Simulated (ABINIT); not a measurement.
GaGe: elastic calculation (part 1 of 3)

The run: elastic calculation of GaGe (F-43m, 2 atoms in the cell). Method and program: Kohn-Sham DFT of a periodic cell, LDA, PseudoDojo NC SR LDA v0.4.1 standard, no spin polarisation (ABINIT 10.8.3).

The structure derives from a Materials Project entry.

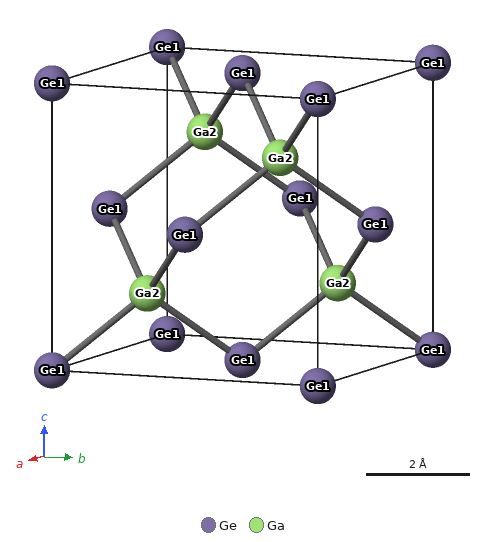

Figure 1. The input geometry (ball-and-stick view of the cell 4 times as large as that of the calculation, set on its symmetry axes, seen slightly off an axis; atoms are numbered from 1 in the order of the input). Near neighbours in the crystal (not all of them lie inside the picture): Ge has 4 Ga at 2.44 Å; Ga has 4 Ge at 2.44 Å.

Key numbers

- outcome: converged
- space group (tolerance 0.01 Å): F-43m (216)
- electrons treated: 27
- free energy: −4505.8353 eV
- Fermi energy of the self-consistent step: 2.869 eV
- pressure: −0.11 GPa
- largest force (length of the vector): under 0.001 eV/Å
- hardware: 4 threads of Arm Neoverse V1, 24 GiB of memory available, shared host
- wall time: 4.7 min (CPU time 19 min)
- peak memory: 0.6 GiB

Remarks

The settings depart from the standard set-up of this series, which can bear on the numbers. Points of doubt noted for this run: k mesh coarse for metal response.

Input file
```
ndtset 2

pp_dirpath "./"
pseudos "Ge.upf, Ga.upf"

acell 3.9860744728 3.9860744728 3.9860744728 Angstrom
rprim
     0.0000000000     0.7071067812     0.7071067812
     0.7071067812     0.0000000000     0.7071067812
     0.7071067812     0.7071067812     0.0000000000
ntypat 2
znucl 32 31
natom 2
typat 1 2
chkprim 0
chksymtnons 0
tolsym 1.0e-6
xred
            0.0            0.0            0.0
            1/4            1/4            1/4

ecut 1088.455450 eV
ecutsm 0.5

ngkpt 4 4 4
nshiftk 4
shiftk
     0.5000000000     0.5000000000     0.5000000000
     0.5000000000     0.0000000000     0.0000000000
     0.0000000000     0.5000000000     0.0000000000
     0.0000000000     0.0000000000     0.5000000000

ixc 7

nband 22
occopt 3
tsmear 0.00183747

nstep 80

prteig 0
prtebands 0
prtwf 0
prtden 0
prtpot 0

kptopt1 1
tolvrs1 1.0e-15
prtwf1 1
tolwfr1 1.0e-14
nbdbuf1 4
nline1 6

rfphon2 1
rfstrs2 3
rfatpol2 1 2
rfdir2 1 1 1
getwfk2 1
kptopt2 2
nqpt2 1
qpt2 0.0 0.0 0.0
tolvrs2 1.0e-8
```

File mrgddb.in
```
merged_DDB
GaGe
2
runo_DS1_DDB
runo_DS2_DDB
```

File anaddb.abi
```
ddb_filepath "merged_DDB"
output_file "anaddb.abo"
outdata_prefix "ana"
asr 1
chneut 0
dipdip 0
dieflag 0
enunit 0
elaflag 3
instrflag 1
eivec 1
nph1l 1
qph1l 0.0 0.0 0.0 1.0
```

Launched with:
```bash
mpirun --bind-to none -np 4 abinit run.abi > log 2>&1
mrgddb < mrgddb.in > mrgddb.log 2>&1
anaddb anaddb.abi > anaddb.log 2>&1
```

The program's output
```
.Version 10.8.3 of ABINIT
 DATASET    1 : space group F-4 3 m (#216); Bravais cF (face-center cubic)
================================================================================
 Values of the parameters that define the memory need for DATASET  1.
     intxc =       0    ionmov =       0      iscf =       7    lmnmax =       6
     lnmax =       6     mgfft =      45  mpssoang =       3    mqgrid =    3001
     natom =       2  nloc_mem =       1    nspden =       1   nspinor =       1
    nsppol =       1      nsym =      24    n1xccc =    2501    ntypat =       2
    occopt =       3   xclevel =       1
       mpw =        3668          nfft =       91125          nkpt =          10
================================================================================
================================================================================

 DATASET    2 : space group F-4 3 m (#216); Bravais cF (face-center cubic)
================================================================================
 Values of the parameters that define the memory need for DATASET  2 (RF).
     intxc =       0      iscf =       7    lmnmax =       6     lnmax =       6
     mgfft =      45  mpssoang =       3    mqgrid =    3001     natom =       2
  nloc_mem =       1    nspden =       1   nspinor =       1    nsppol =       1
      nsym =      24    n1xccc =    2501    ntypat =       2    occopt =       3
   xclevel =       1
      nfft =       91125          nkpt =         128
================================================================================
================================================================================

--------------------------------------------------------------------------------
------------- Echo of variables that govern the present computation ------------
--------------------------------------------------------------------------------
 -outvars: echo values of preprocessed input variables --------
            acell      7.5325890711E+00  7.5325890711E+00  7.5325890711E+00 Bohr
              amu      7.26100000E+01  6.97230000E+01
          chkprim           0
      chksymtnons           0
             ecut      4.00000000E+01 Hartree
           ecutsm      5.00000000E-01 Hartree
           getwfk1          0
           getwfk2          1
              ixc           7
           jdtset        1    2
                       outvar_i_n : Printing only first  50 k-points.
           kptopt1          1
           kptopt2          2
         kptrlatt        4   -4    4     -4    4    4     -4   -4    4
          kptrlen      4.26107585E+01
            natom           2
            nband1         22
            nband2         22
           nbdbuf1          4
           nbdbuf2          2
           ndtset           2
            ngfft          45      45      45
             nkpt1         10
             nkpt2        128
            nline1          6
            nline2          4
             nqpt1          0
             nqpt2          1
            nstep          80
             nsym          24
           ntypat           2
                       prtocc : prtvol=0, do not print more k-points.
           occopt           3
        optdriver1          0
        optdriver2          1
           prtden           0
        prtebands           0
           prteig           0
            prtwf1          1
            prtwf2          0
           rfphon1          0
           rfphon2          1
           rfstrs1          0
           rfstrs2          3
            rprim      0.0000000000E+00  7.0710678120E-01  7.0710678120E-01
                       7.0710678120E-01  0.0000000000E+00  7.0710678120E-01
                       7.0710678120E-01  7.0710678120E-01  0.0000000000E+00
           shiftk      5.00000000E-01  5.00000000E-01  5.00000000E-01
          spgroup         216
           tolsym      1.00000000E-06
           tolvrs1     1.00000000E-15
           tolvrs2     1.00000000E-08
           tolwfr1     1.00000000E-14
           tolwfr2     0.00000000E+00
           tsmear      1.83747000E-03 Hartree
            typat      1  2
                       outvars : Printing only first  50 k-points.
           xangst      0.0000000000E+00  0.0000000000E+00  0.0000000000E+00
                       1.4092901450E+00  1.4092901450E+00  1.4092901450E+00
            xcart      0.0000000000E+00  0.0000000000E+00  0.0000000000E+00
                       2.6631724061E+00  2.6631724061E+00  2.6631724061E+00
             xred      0.0000000000E+00  0.0000000000E+00  0.0000000000E+00
                       2.5000000000E-01  2.5000000000E-01  2.5000000000E-01
            znucl       32.00000   31.00000

================================================================================

 chkinp: Checking input parameters for consistency, jdtset=   1.

 chkinp: Checking input parameters for consistency, jdtset=   2.

================================================================================
== DATASET  1 ==================================================================

--- !DatasetInfo
iteration_state: {dtset: 1, }
dimensions: {natom: 2, nkpt: 10, mband: 22, nsppol: 1, nspinor: 1, nspden: 1, mpw: 3668, }
cutoff_energies: {ecut:  40.0, pawecutdg:  -1.0, }
electrons: {nelect:   2.70000000E+01, charge:   0.00000000E+00, occopt:   3.00000000E+00, tsmear:   1.83747000E-03, }
meta: {optdriver: 0, ionmov: 0, optcell: 0, iscf: 7, paral_kgb: 0, }
...

 Exchange-correlation functional for the present dataset will be:
  LDA: Perdew-Wang 92 LSD fit to Ceperley-Alder data - ixc=7
  J.P.Perdew and Y.Wang, PRB 45, 13244 (1992)

 Real(R)+Recip(G) space primitive vectors, cartesian coordinates (Bohr,Bohr^-1):
 R(1)=  0.0000000  5.3263448  5.3263448  G(1)= -0.0938730  0.0938730  0.0938730
 R(2)=  5.3263448  0.0000000  5.3263448  G(2)=  0.0938730 -0.0938730  0.0938730
 R(3)=  5.3263448  5.3263448  0.0000000  G(3)=  0.0938730  0.0938730 -0.0938730
 Unit cell volume ucvol=  3.0221626E+02 bohr^3
 Angles (23,13,12)=  6.00000000E+01  6.00000000E+01  6.00000000E+01 degrees

 getcut: wavevector=  0.0000  0.0000  0.0000  ngfft=  45  45  45
         ecut(hartree)=     40.000   => boxcut(ratio)=   2.05170

--- Pseudopotential description ------------------------------------------------
- pspini: atom type   1  psp file is ./Ge.upf
  32.00000  14.00000  201201                  znucl, zion, pspdat
12 -1012 2 -1 1524                            pspcod,pspxc,lmax,lloc,mmax
     nproj     2     2     2

- pspini: atom type   2  psp file is ./Ga.upf
  31.00000  13.00000  180309                  znucl, zion, pspdat
12 -1012 2 -1 1858                            pspcod,pspxc,lmax,lloc,mmax
     nproj     2     2     2

   1.48173716E+03                                ecore*ucvol(ha*bohr**3)
--------------------------------------------------------------------------------

================================================================================

--- !BeginCycle
iteration_state: {dtset: 1, }
solver: {iscf: 7, nstep: 80, nline: 6, wfoptalg: 0, }
tolerances: {tolwfr: 1.00E-14, tolvrs: 1.00E-15, }
...

     iter   Etot(hartree)      deltaE(h)  residm     vres2
 ETOT  1  -165.53485930142    -1.655E+02 3.635E-02 1.131E+01
 ETOT  2  -165.58620985319    -5.135E-02 7.259E-07 1.426E+00
 ETOT  3  -165.58638592540    -1.761E-04 4.451E-06 4.878E-02
 ETOT  4  -165.58639209760    -6.172E-06 1.424E-07 3.955E-03
 ETOT  5  -165.58639268365    -5.860E-07 1.021E-08 5.178E-05
 ETOT  6  -165.58639268781    -4.162E-09 1.651E-10 1.667E-06
 ETOT  7  -165.58639268793    -1.199E-10 5.181E-12 3.132E-08
 ETOT  8  -165.58639268792     7.702E-12 1.104E-13 2.235E-09
 ETOT  9  -165.58639268793    -4.633E-12 9.841E-15 1.470E-10
 ETOT 10  -165.58639268793    -2.444E-12 7.993E-15 5.191E-12
 ETOT 11  -165.58639268793     4.093E-12 8.816E-15 1.403E-13
 ETOT 12  -165.58639268793    -1.762E-12 8.949E-15 5.173E-15
 ETOT 13  -165.58639268793    -5.855E-12 8.984E-15 4.207E-17

 At SCF step   13  max residual=  8.98E-15 < tolwfr=  1.00E-14 AND vres2   =  4.21E-17 < tolvrs=  1.00E-15 =>converged.

 Cartesian components of stress tensor (hartree/bohr^3)
  sigma(1 1)=  3.69443604E-06  sigma(3 2)=  0.00000000E+00
  sigma(2 2)=  3.69443604E-06  sigma(3 1)=  0.00000000E+00
  sigma(3 3)=  3.69443604E-06  sigma(2 1)=  0.00000000E+00

--- !ResultsGS
iteration_state: {dtset: 1, }
comment   : Summary of ground state results
lattice_vectors:
- [  0.0000000,   5.3263448,   5.3263448, ]
- [  5.3263448,   0.0000000,   5.3263448, ]
- [  5.3263448,   5.3263448,   0.0000000, ]
lattice_lengths: [   7.53259,    7.53259,    7.53259, ]
lattice_angles: [ 60.000,  60.000,  60.000, ] # degrees, (23, 13, 12)
lattice_volume:   3.0221626E+02
convergence: {deltae: -5.855E-12, res2:  4.207E-17, residm:  8.984E-15, diffor: null, }
etotal    :  -1.65586393E+02
entropy   :   0.00000000E+00
fermie    :   1.05429230E-01
cartesian_stress_tensor: # hartree/bohr^3
- [  3.69443604E-06,   0.00000000E+00,   0.00000000E+00, ]
- [  0.00000000E+00,   3.69443604E-06,   0.00000000E+00, ]
- [  0.00000000E+00,   0.00000000E+00,   3.69443604E-06, ]
pressure_GPa:  -1.0869E-01
xred      :
- [  0.0000E+00,   0.0000E+00,   0.0000E+00, Ge]
- [  2.5000E-01,   2.5000E-01,   2.5000E-01, Ga]
cartesian_forces: # hartree/bohr
- [  1.18484392E-30,  -5.92421958E-31,  -7.89895944E-31, ]
- [ -1.18484392E-30,   5.92421958E-31,   7.89895944E-31, ]
force_length_stats: {min:   1.54232113E-30, max:   1.54232113E-30, mean:   1.54232113E-30, }
...

 Integrated electronic density in atomic spheres:
 ------------------------------------------------
 Atom  Sphere_radius  Integrated_density
    1        2.00000         11.55587289
    2        2.00000         10.87990420
================================================================================

 ----iterations are completed or convergence reached----

 Mean square residual over all n,k,spin=   54.297E-16; max=  89.844E-16
 reduced coordinates (array xred) for    2 atoms
       0.000000000000      0.000000000000      0.000000000000
       0.250000000000      0.250000000000      0.250000000000
 rms dE/dt=  6.7622E-30; max dE/dt=  6.3109E-30; dE/dt below (all hartree)
    1       0.000000000000      0.000000000000      0.000000000000
    2      -0.000000000000      0.000000000000      0.000000000000

 cartesian coordinates (angstrom) at end:
    1      0.00000000000000     0.00000000000000     0.00000000000000
    2      1.40929014504255     1.40929014504255     1.40929014504255

 cartesian forces (hartree/bohr) at end:
    1      0.00000000000000    -0.00000000000000    -0.00000000000000
    2     -0.00000000000000     0.00000000000000     0.00000000000000
 frms,max,avg= 8.9045952E-31 1.1848439E-30   0.000E+00  0.000E+00  0.000E+00 h/b

 cartesian forces (eV/Angstrom) at end:
    1      0.00000000000000    -0.00000000000000    -0.00000000000000
    2     -0.00000000000000     0.00000000000000     0.00000000000000
 frms,max,avg= 4.5789270E-29 6.0927124E-29   0.000E+00  0.000E+00  0.000E+00 e/A
 length scales=  7.532589071064  7.532589071064  7.532589071064 bohr
              =  3.986074472800  3.986074472800  3.986074472800 angstroms
 Fermi (or HOMO) energy (hartree) =   0.10543   Average Vxc (hartree)=  -0.38126
 Eigenvalues (hartree) for nkpt=  10  k points:
 kpt#   1, nband= 22, wtk=  0.09375, kpt= -0.1250 -0.2500  0.0000 (reduced coord)
  -0.77463   -0.77451   -0.77451   -0.77361   -0.77354   -0.42307   -0.42176   -0.42171
  -0.41957   -0.41929   -0.27028    0.03410    0.12151    0.12252    0.24890    0.28462
   0.35115    0.35334    0.44008    0.49973    0.51853    0.56783
      occupation numbers for kpt#   1
   2.00000    2.00000    2.00000    2.00000    2.00000    2.00000    2.00000    2.00000
   2.00000    2.00000    2.00000    2.00000    0.00032    0.00018    0.00000    0.00000
   0.00000    0.00000    0.00000    0.00000    0.00000    0.00000
 prteigrs : prtvol=0 or 1, do not print more k-points.

--- !EnergyTerms
iteration_state     : {dtset: 1, }
comment             : Components of total free energy in Hartree
kinetic             :  1.29272737115884E+02
hartree             :  5.17735750067885E+01
xc                  : -4.20157650747927E+01
Ewald energy        : -9.22480340392737E+01
psp_core            :  4.90290347772653E+00
local_psp           : -1.33119240620201E+02
non_local_psp       : -8.41524076167887E+01
internal            : -1.65586231750658E+02
'-kT*entropy'       : -1.60937274972325E-04
total_energy        : -1.65586392687933E+02
total_energy_eV     : -4.50583528851002E+03
band_energy         : -1.23233082420501E+01
...

 Cartesian components of stress tensor (hartree/bohr^3)
  sigma(1 1)=  3.69443604E-06  sigma(3 2)=  0.00000000E+00
  sigma(2 2)=  3.69443604E-06  sigma(3 1)=  0.00000000E+00
  sigma(3 3)=  3.69443604E-06  sigma(2 1)=  0.00000000E+00

-Cartesian components of stress tensor (GPa)         [Pressure= -1.0869E-01 GPa]
- sigma(1 1)=  1.08694061E-01  sigma(3 2)=  0.00000000E+00
- sigma(2 2)=  1.08694061E-01  sigma(3 1)=  0.00000000E+00
- sigma(3 3)=  1.08694061E-01  sigma(2 1)=  0.00000000E+00

================================================================================
== DATASET  2 ==================================================================

--- !DatasetInfo
iteration_state: {dtset: 2, }
dimensions: {natom: 2, nkpt: 128, mband: 22, nsppol: 1, nspinor: 1, nspden: 1, mpw: 3668, }
cutoff_energies: {ecut:  40.0, pawecutdg:  -1.0, }
electrons: {nelect:   2.70000000E+01, charge:   0.00000000E+00, occopt:   3.00000000E+00, tsmear:   1.83747000E-03, }
meta: {optdriver: 1, rfphon: 1, rfstrs: 3, }
...

 mkfilename : getwfk/=0, take file _WFK from output of DATASET   1.

 Exchange-correlation functional for the present dataset will be:
  LDA: Perdew-Wang 92 LSD fit to Ceperley-Alder data - ixc=7
  J.P.Perdew and Y.Wang, PRB 45, 13244 (1992)

 Real(R)+Recip(G) space primitive vectors, cartesian coordinates (Bohr,Bohr^-1):
 R(1)=  0.0000000  5.3263448  5.3263448  G(1)= -0.0938730  0.0938730  0.0938730
 R(2)=  5.3263448  0.0000000  5.3263448  G(2)=  0.0938730 -0.0938730  0.0938730
 R(3)=  5.3263448  5.3263448  0.0000000  G(3)=  0.0938730  0.0938730 -0.0938730
 Unit cell volume ucvol=  3.0221626E+02 bohr^3
 Angles (23,13,12)=  6.00000000E+01  6.00000000E+01  6.00000000E+01 degrees
 setup1 : take into account q-point for computing boxcut.

 getcut: wavevector=  0.0000  0.0000  0.0000  ngfft=  45  45  45
         ecut(hartree)=     40.000   => boxcut(ratio)=   2.05170
--------------------------------------------------------------------------------

 symkchk : k-point set has full space-group symmetry.

 ==>  initialize data related to q vector <==

 The list of irreducible perturbations for this q vector is:
    1)    idir= 1    ipert=   1
    2)    idir= 1    ipert=   2
    3)    idir= 1    ipert=   5
    4)    idir= 2    ipert=   5
    5)    idir= 3    ipert=   5
    6)    idir= 1    ipert=   6
    7)    idir= 2    ipert=   6
    8)    idir= 3    ipert=   6

================================================================================
```
